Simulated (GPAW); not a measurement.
# The band structure of Cs₃Bi

Cs₃Bi in the cubic space group Fm3̄m; a = 9.393 Å. These bands were taken from an LDA calculation by GPAW (a plane-wave cutoff of 450 eV). Dots are the computed points. Zero is the top of the valence band.

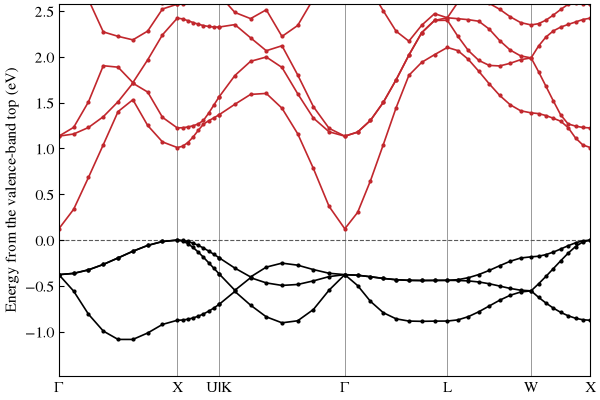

## Read from the plot

1. Where on the path is the highest filled state?
2. Where does the lowest empty state lie?
3. Is the gap on this path direct, and how large is it?

## Answers

1. At X.
2. At Γ.
3. Indirect, 0.12 eV; the smallest vertical gap is 0.50 eV.

Spin–orbit coupling is left out; with Bi in the crystal it would split and shift some of these bands, gaps included. The run says nothing on whether this crystal structure is the stable one.

Measured cost of this study's runs, whether or not they are used above (GPAW, LDA, Cs3Bi, 4 atoms, cutoff 450 eV), all on 4 MPI ranks of Arm Neoverse V1, shared host:

| run | k-mesh | wall time |
| --- | --- | --- |
| SCF | 4×4×4 | 14 s |
| bands | – | 51 s |

Each time is that of one step. Some steps read the files of earlier runs, which need not all be listed here.
